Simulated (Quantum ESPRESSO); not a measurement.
# Tuning a hybrid functional on ZnS

How does the gap of ZnS depend on the share of exact exchange in a hybrid functional?

Calculated with Quantum ESPRESSO 7.5; DFT PBE, scalar-relativistic, plane waves, PseudoDojo norm-conserving pseudopotentials, table sr-pbe-0.4.1-standard, in the first sound run; inputs show where later runs differ.

The database entry behind the starting cell differs from later determinations by our own check (about 0.1 % short), so it need not match the best structure at ambient conditions.

## Step 1: The starting structure

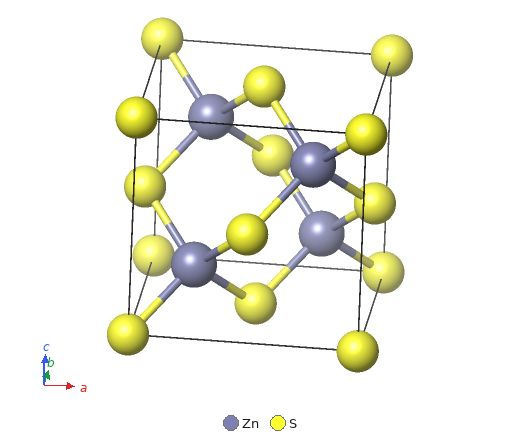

The cell as given, slightly off an axis (zinc blue, sulfur yellow). This picture shows the conventional cell, with its axes. Bonds to atoms that aren't drawn are left out. Some periodic images of atoms are drawn too.

## Step 2: Ground state

The semilocal ground state, on a finer mesh, as the point of departure.

The input, scf.in:

```
&control
   calculation = 'scf'
   prefix = 'x'
   outdir = './tmp'
   pseudo_dir = './pseudo'
   tprnfor = .true.
   tstress = .true.
/
&system
   ibrav = 0
   nat = 2
   ntyp = 2
   ecutwfc = 84.0
   occupations = 'fixed'
   nbnd = 15
/
&electrons
   conv_thr = 1.0d-12
   mixing_beta = 0.7
   electron_maxstep = 100
/
ATOMIC_SPECIES
 Zn     65.3800  Zn.upf
 S      32.0600  S.upf
CELL_PARAMETERS angstrom
     0.000000000    2.702000000    2.702000000
     2.702000000    0.000000000    2.702000000
     2.702000000    2.702000000    0.000000000
ATOMIC_POSITIONS crystal
 Zn     0.750000000   0.750000000   0.750000000
 S      0.000000000   0.000000000   0.000000000
K_POINTS automatic
 10 10 10 0 0 0
```

Command:

```console
$ OMP_NUM_THREADS=1 mpirun -n 4 pw.x -nk 4 -in scf.in > scf.out
```

The log of the run:

```text
Program PWSCF v.7.5

     This program is part of the open-source Quantum ESPRESSO suite
     for quantum simulation of materials; please cite
         "P. Giannozzi et al., J. Phys.:Condens. Matter 21 395502 (2009);
         "P. Giannozzi et al., J. Phys.:Condens. Matter 29 465901 (2017);
         "P. Giannozzi et al., J. Chem. Phys. 152 154105 (2020);
     in publications or presentations arising from this work. More details at

     Message from routine setup:
     using ibrav=0 with symmetry is DISCOURAGED, use correct ibrav instead

     G-vector sticks info
     --------------------
     sticks:   dense  smooth     PW     G-vecs:    dense   smooth      PW
     Sum        1201    1201    361                27581    27581    4477

     Using Slab Decomposition

     bravais-lattice index     =            0
     lattice parameter (alat)  =       7.2210  a.u.
     unit-cell volume          =     266.2457 (a.u.)^3
     number of atoms/cell      =            2
     number of atomic types    =            2
     number of electrons       =        26.00
     number of Kohn-Sham states=           15
     kinetic-energy cutoff     =      84.0000  Ry
     charge density cutoff     =     336.0000  Ry
     scf convergence threshold =      1.0E-12
     mixing beta               =       0.7000
     number of iterations used =            8  plain     mixing
     Exchange-correlation= PBE
                           (   1   4   3   4   0   0   0)

     celldm(1)=   7.221031  celldm(2)=   0.000000  celldm(3)=   0.000000
     celldm(4)=   0.000000  celldm(5)=   0.000000  celldm(6)=   0.000000

     crystal axes: (cart. coord. in units of alat)
               a(1) = (   0.000000   0.707107   0.707107 )
               a(2) = (   0.707107   0.000000   0.707107 )
               a(3) = (   0.707107   0.707107   0.000000 )

     reciprocal axes: (cart. coord. in units 2 pi/alat)
               b(1) = ( -0.707107  0.707107  0.707107 )
               b(2) = (  0.707107 -0.707107  0.707107 )
               b(3) = (  0.707107  0.707107 -0.707107 )

     PseudoPot. # 1 for Zn read from file:
     ./pseudo/Zn.upf
     Pseudo is Norm-conserving + core correction, Zval = 20.0
     Using radial grid of 1326 points,  6 beta functions with:
                l(1) =   0
                l(2) =   0
                l(3) =   1
                l(4) =   1
                l(5) =   2
                l(6) =   2

     PseudoPot. # 2 for S  read from file:
     ./pseudo/S.upf
     Pseudo is Norm-conserving + core correction, Zval =  6.0
     Using radial grid of 1146 points,  6 beta functions with:
                l(1) =   0
                l(2) =   0
                l(3) =   1
                l(4) =   1
                l(5) =   2
                l(6) =   2

     atomic species   valence    mass     pseudopotential
     Zn               20.00    65.38000     Zn( 1.00)
     S                 6.00    32.06000     S ( 1.00)

     24 Sym. Ops. (no inversion) found

   Cartesian axes

     site n.     atom                  positions (alat units)
         1        Zn     tau(   1) = (   1.0606602   1.0606602   1.0606602  )
         2        S      tau(   2) = (   0.0000000   0.0000000   0.0000000  )

     number of k points=    47
                       cart. coord. in units 2pi/alat
        k(    1) = (   0.0000000   0.0000000   0.0000000), wk =   0.0020000
        k(    2) = (   0.0707107   0.0707107  -0.0707107), wk =   0.0160000
        k(    3) = (   0.1414214   0.1414214  -0.1414214), wk =   0.0160000
        k(    4) = (   0.2121320   0.2121320  -0.2121320), wk =   0.0160000
        k(    5) = (   0.2828427   0.2828427  -0.2828427), wk =   0.0160000
        k(    6) = (  -0.3535534  -0.3535534   0.3535534), wk =   0.0080000
        k(    7) = (   0.1414214  -0.0000000   0.0000000), wk =   0.0120000
        k(    8) = (   0.2121320   0.0707107  -0.0707107), wk =   0.0480000
        k(    9) = (   0.2828427   0.1414214  -0.1414214), wk =   0.0480000
        k(   10) = (   0.3535534   0.2121320  -0.2121320), wk =   0.0480000
        k(   11) = (  -0.2828427  -0.4242641   0.4242641), wk =   0.0480000
        k(   12) = (  -0.2121320  -0.3535534   0.3535534), wk =   0.0480000
        k(   13) = (  -0.1414214  -0.2828427   0.2828427), wk =   0.0480000
        k(   14) = (  -0.0707107  -0.2121320   0.2121320), wk =   0.0480000
        k(   15) = (   0.0000000  -0.1414214   0.1414214), wk =   0.0240000
        k(   16) = (   0.2828427  -0.0000000   0.0000000), wk =   0.0120000
[...]
k(   40) = (   0.0000000  -0.2828427   0.4242641), wk =   0.0480000
        k(   41) = (  -0.1414214  -0.5656854   0.7071068), wk =   0.0480000
        k(   42) = (  -0.0707107  -0.4949747   0.6363961), wk =   0.0960000
        k(   43) = (   0.0000000  -0.4242641   0.5656854), wk =   0.0480000
        k(   44) = (  -0.7071068   0.1414214   0.0000000), wk =   0.0240000
        k(   45) = (  -0.1414214  -0.4242641   0.7071068), wk =   0.0480000
        k(   46) = (  -0.0707107  -0.3535534   0.6363961), wk =   0.0480000
        k(   47) = (  -0.7071068   0.2828427   0.0000000), wk =   0.0240000

     Dense  grid:    27581 G-vectors     FFT dimensions: (  45,  45,  45)

     Initial potential from superposition of free atoms

     starting charge      25.9998, renormalised to      26.0000
     Starting wfcs are   14 randomized atomic wfcs +    1 random wfcs

     per-process dynamical memory:    32.0 Mb

     Self-consistent Calculation

     iteration #  1     ecut=    84.00 Ry     beta= 0.70
     Davidson diagonalization with overlap
     ethr =  1.00E-02,  avg # of iterations =  5.0

     Threshold (ethr) on eigenvalues was too large:
     Diagonalizing with lowered threshold

     Davidson diagonalization with overlap
     ethr =  3.90E-04,  avg # of iterations =  1.7

     total energy              =    -440.23872996 Ry
     estimated scf accuracy    <       0.09873175 Ry

     iteration #  2     ecut=    84.00 Ry     beta= 0.70
     Davidson diagonalization with overlap
     ethr =  3.80E-04,  avg # of iterations =  2.2

     total energy              =    -440.26770600 Ry
     estimated scf accuracy    <       0.04543747 Ry

     iteration #  3     ecut=    84.00 Ry     beta= 0.70
     Davidson diagonalization with overlap
     ethr =  1.75E-04,  avg # of iterations =  2.0

     total energy              =    -440.27709757 Ry
     estimated scf accuracy    <       0.00053363 Ry

     iteration #  4     ecut=    84.00 Ry     beta= 0.70
     Davidson diagonalization with overlap
     ethr =  2.05E-06,  avg # of iterations =  4.0

     total energy              =    -440.27718112 Ry
[...]
k = 0.0707 0.0707-0.0707 (  3473 PWs)   bands (ev):

  -117.5895 -71.7515 -71.7515 -71.7515  -5.7589   0.9686   0.9825   0.9825
     1.4636   1.4636   6.5137   7.2054   7.2054  10.0259  13.5942

          k = 0.1414 0.1414-0.1414 (  3479 PWs)   bands (ev):

  -117.5895 -71.7515 -71.7515 -71.7515  -5.5504   0.9866   1.0165   1.0165
     1.4637   1.4637   5.1589   6.9700   6.9700  10.6785  13.8265

          k = 0.2121 0.2121-0.2121 (  3458 PWs)   bands (ev):

  -117.5895 -71.7516 -71.7515 -71.7515  -5.2674   1.0529   1.0529   1.0750
     1.4720   1.4720   3.8233   6.7068   6.7068  10.7723  14.3375

          k = 0.2828 0.2828-0.2828 (  3468 PWs)   bands (ev):

  -117.5895 -71.7516 -71.7515 -71.7515  -5.0124   1.0762   1.0762   1.3136
     1.4873   1.4873   2.6979   6.5103   6.5103  10.6663  14.2651

          k =-0.3536-0.3536 0.3536 (  3444 PWs)   bands (ev):

  -117.5895 -71.7517 -71.7515 -71.7515  -4.9075   1.0834   1.0834   1.4955
     1.4955   1.6695   2.0179   6.4382   6.4382  10.6130  14.2084

          k = 0.1414-0.0000 0.0000 (  3491 PWs)   bands (ev):

  -117.5895 -71.7515 -71.7515 -71.7515  -5.7337   0.9555   0.9938   0.9938
     1.4539   1.4720   6.5338   7.0308   7.0308  10.2671  13.1967

          k = 0.2121 0.0707-0.0707 (  3482 PWs)   bands (ev):

  -117.5895 -71.7515 -71.7515 -71.7515  -5.5693   0.9556   1.0267   1.0280
     1.4459   1.4785   5.5149   6.7456   6.8404  10.9589  13.0029

          k = 0.2828 0.1414-0.1414 (  3479 PWs)   bands (ev):

  -117.5895 -71.7516 -71.7515 -71.7515  -5.3096   1.0001   1.0676   1.0767
     1.4504   1.4871   4.2484   6.4730   6.5548  11.2387  13.4697

          k = 0.3536 0.2121-0.2121 (  3471 PWs)   bands (ev):

  -117.5895 -71.7516 -71.7515 -71.7515  -5.0412   1.0620   1.0948   1.2169
     1.4799   1.4971   3.0867   6.2427   6.3042  11.1732  13.8094

          k =-0.2828-0.4243 0.4243 (  3470 PWs)   bands (ev):

  -117.5895 -71.7517 -71.7515 -71.7515  -4.8816   1.0823   1.1039   1.4373
     1.4973   1.6327   2.2282   6.0115   6.2871  11.1074  13.8026

          k =-0.2121-0.3536 0.3536 (  3466 PWs)   bands (ev):

  -117.5895 -71.7516 -71.7515 -71.7515  -4.9167   1.0849   1.0968   1.4063
     1.4810   1.5441   2.4648   5.9273   6.4252  11.1349  13.9154

          k =-0.1414-0.2828 0.2828 (  3465 PWs)   bands (ev):

  -117.5895 -71.7516 -71.7515 -71.7515  -5.1264   1.0710   1.0734   1.1452
     1.4593   1.4980   3.4514   6.0202   6.6783  11.2299  14.1257

          k =-0.0707-0.2121 0.2121 (  3468 PWs)   bands (ev):

  -117.5895 -71.7516 -71.7515 -71.7515  -5.4041   1.0031   1.0360   1.0528
     1.4493   1.4820   4.6534   6.2919   6.9662  11.1944  13.6871

          k = 0.0000-0.1414 0.1414 (  3487 PWs)   bands (ev):

  -117.5895 -71.7515 -71.7515 -71.7515  -5.6389   0.9684   0.9995   1.0131
     1.4537   1.4716   5.8073   6.7395   7.1774  10.6523  13.3989

          k = 0.2828-0.0000 0.0000 (  3495 PWs)   bands (ev):

  -117.5895 -71.7515 -71.7515 -71.7515  -5.4555   0.9290   1.0657   1.0657
     1.4312   1.4908   5.3268   6.4103   6.4103  11.4867  12.2792

          k = 0.3536 0.0707-0.0707 (  3476 PWs)   bands (ev):

[...]
k = 0.4243 0.1414-0.1414 (  3466 PWs)   bands (ev):

[...]
k =-0.2121-0.4950 0.4950 (  3471 PWs)   bands (ev):

[...]
k =-0.1414-0.4243 0.4243 (  3473 PWs)   bands (ev):

[...]
k =-0.0707-0.3536 0.3536 (  3462 PWs)   bands (ev):

[...]
k = 0.0000-0.2828 0.2828 (  3467 PWs)   bands (ev):

[...]
k = 0.4243 0.0000-0.0000 (  3467 PWs)   bands (ev):

[...]
k = 0.4950 0.0707-0.0707 (  3460 PWs)   bands (ev):

[...]
k =-0.1414-0.5657 0.5657 (  3447 PWs)   bands (ev):

[...]
k =-0.0707-0.4950 0.4950 (  3466 PWs)   bands (ev):

[...]
k =-0.0000-0.4243 0.4243 (  3456 PWs)   bands (ev):

[...]
k = 0.5657-0.0000 0.0000 (  3447 PWs)   bands (ev):

[...]
k =-0.0707-0.6364 0.6364 (  3444 PWs)   bands (ev):

[...]
k = 0.0000-0.5657 0.5657 (  3456 PWs)   bands (ev):

[...]
k =-0.7071 0.0000 0.0000 (  3442 PWs)   bands (ev):

[...]
k = 0.2828 0.1414 0.0000 (  3466 PWs)   bands (ev):

[...]
k = 0.3536 0.2121-0.0707 (  3465 PWs)   bands (ev):

[...]
k =-0.2828-0.4243 0.5657 (  3457 PWs)   bands (ev):

[...]
k =-0.2121-0.3536 0.4950 (  3452 PWs)   bands (ev):

[...]
k = 0.4243 0.1414-0.0000 (  3463 PWs)   bands (ev):

[...]
k =-0.2121-0.4950 0.6364 (  3464 PWs)   bands (ev):

[...]
k =-0.1414-0.4243 0.5657 (  3462 PWs)   bands (ev):

[...]
k =-0.0707-0.3536 0.4950 (  3456 PWs)   bands (ev):

[...]
k = 0.0000-0.2828 0.4243 (  3461 PWs)   bands (ev):

  -117.5895 -71.7516 -71.7516 -71.7515  -4.9041   1.0946   1.1163   1.2568
     1.4665   1.5312   3.3499   4.8258   6.1407  12.4407  13.4465

          k =-0.1414-0.5657 0.7071 (  3453 PWs)   bands (ev):

  -117.5895 -71.7516 -71.7516 -71.7515  -4.7193   0.9889   1.2374   1.2863
     1.5210   1.5927   3.1254   4.9957   5.2344  11.4922  12.0170

          k =-0.0707-0.4950 0.6364 (  3444 PWs)   bands (ev):

  -117.5895 -71.7516 -71.7516 -71.7516  -4.6251   1.0476   1.2487   1.3397
     1.5005   1.7614   2.7833   4.5024   5.1670  11.7643  12.7780

          k = 0.0000-0.4243 0.5657 (  3456 PWs)   bands (ev):

  -117.5895 -71.7516 -71.7516 -71.7515  -4.6343   1.0842   1.2240   1.4025
     1.4656   1.8061   2.7081   4.1984   5.4078  12.0646  13.6359

          k =-0.7071 0.1414 0.0000 (  3448 PWs)   bands (ev):

  -117.5895 -71.7516 -71.7516 -71.7516  -4.5935   0.9942   1.2863   1.3228
     1.5225   1.7474   2.7406   4.8952   4.9076  11.2887  11.8933

          k =-0.1414-0.4243 0.7071 (  3449 PWs)   bands (ev):

  -117.5895 -71.7516 -71.7516 -71.7515  -4.6785   1.0911   1.1962   1.3580
     1.4800   1.6999   2.8952   4.4943   5.2704  12.7709  12.9955

          k =-0.0707-0.3536 0.6364 (  3454 PWs)   bands (ev):

  -117.5895 -71.7516 -71.7516 -71.7516  -4.6223   1.1016   1.2214   1.4211
     1.4315   1.8245   2.7098   4.3629   5.0666  12.8419  13.3371

          k =-0.7071 0.2828 0.0000 (  3438 PWs)   bands (ev):

  -117.5895 -71.7516 -71.7516 -71.7516  -4.5902   1.0849   1.2552   1.3724
     1.4635   1.8484   2.7241   4.6079   4.6379  12.6070  13.0271

     highest occupied, lowest unoccupied level (ev):     7.3024    9.4154

!    total energy              =    -440.27718682 Ry
     estimated scf accuracy    <          1.2E-13 Ry

     The total energy is the sum of the following terms:
     one-electron contribution =    -358.93615326 Ry
     hartree contribution      =     184.58950149 Ry
     xc contribution           =     -51.33522225 Ry
     ewald contribution        =    -214.59531280 Ry

     convergence has been achieved in  11 iterations

     Forces acting on atoms (cartesian axes, Ry/au):

     atom    1 type  1   force =     0.00000000    0.00000000   -0.00000000
     atom    2 type  2   force =    -0.00000000   -0.00000000    0.00000000

     Total force =     0.000000     Total SCF correction =     0.000000

     Computing stress (Cartesian axis) and pressure

          total   stress  (Ry/bohr**3)                   (kbar)     P=       17.55
   0.00011927   0.00000000   0.00000000           17.55        0.00        0.00
   0.00000000   0.00011927   0.00000000            0.00       17.55        0.00
   0.00000000   0.00000000   0.00011927            0.00        0.00       17.55

     Writing all to output data dir ./tmp/x.save/ :
     XML data file, charge density, pseudopotentials, collected wavefunctions

   JOB DONE.
```

The job ended after 17 s (4 MPI ranks of Arm Neoverse V1, shared host; peak memory 0.08 GiB; 68 s of CPU time).

This step gave:

- free energy: -5990.2763 eV
- energy per atom: -2995.1381 eV
- volume per atom: 19.73 Å³
- pressure: 1.755 GPa
- gap on the ground-state mesh: 2.113 eV

At this level the gap is 2.11 eV on the k-mesh of the self-consistent run, which can miss the band edges.

(Part 1 of 3 ends here.)

[Launcher and loader lines and one remark on files are left out of these logs.]

[Logs are printed without paths, hosts, clocks, repeated set-up lines and the standing remarks that a program may print on its own settings, such as how far it seeks lower states.]

[Hosts, paths, dates, database ids (printed as entryN), source tags and the programs' standing remarks are cut or masked in the printed files.]
